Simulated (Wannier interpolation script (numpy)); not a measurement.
# The intrinsic spin Hall effect of Ti

Titanium (Ti), hexagonal, space group P6₃/mmc (No. 194), with a = 2.950 Å and c = 4.680 Å. The sum runs over 95 × 95 × 57 k-points of a Wannier model, built from a PBE run with spin–orbit coupling in Quantum ESPRESSO on 5 × 5 × 3 points, with Fermi occupations at 300 K. σ^z_xy is the flow along x of spin along z, driven by a field along y. Values are in (ħ/e) S/cm and double in the other common unit, ħ/2e. Here x lies along a and z along c.

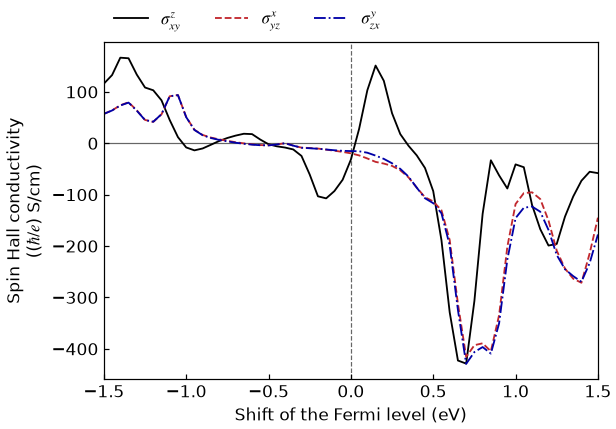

At the Fermi level the component σ^z_xy is −32 (ħ/e) S/cm. It is sensitive to the filling: within 0.1 eV to either side it ranges from −93 to 103 (ħ/e) S/cm. σ^z_xy lies farthest from zero at +0.70 eV, with −429 (ħ/e) S/cm. Other potentials or Wannier functions can move such values by a tenth or more. Small kinks in the curve can come from the finite mesh. The other components shown are σ^x_yz = −20 and σ^y_zx = −15 (ħ/e) S/cm at the Fermi level. Moving along the axis means filling or emptying the same bands, so it only hints at what an alloy would do. What impurities add to the effect isn't part of this sum.

Unless a measurement is named, the values are calculated.

Wall times in the study that this comes from, which may hold more runs than are used here (PBE, spin-orbit, Ti, 2 atoms, cutoff 966 eV), on shared hosts:

| program | run | k-mesh | hardware | wall time |
| --- | --- | --- | --- | --- |
| Quantum ESPRESSO's pw.x | SCF | 8×8×5 | 4 MPI ranks of Intel Xeon Platinum 8488C (Sapphire Rapids) | 21 s |
| Quantum ESPRESSO's pw.x | states at fixed density | 5×5×3 | 4 MPI ranks of Intel Xeon Platinum 8488C (Sapphire Rapids) | 73 s |
| Wannier interpolation script | sums over meshes up to 95×95×57 | 5×5×3 | 4 threads of Intel Xeon Platinum 8488C (Sapphire Rapids) | 56 s |

Each time is that of one step. Some steps read the files of earlier runs, which need not all be listed here.
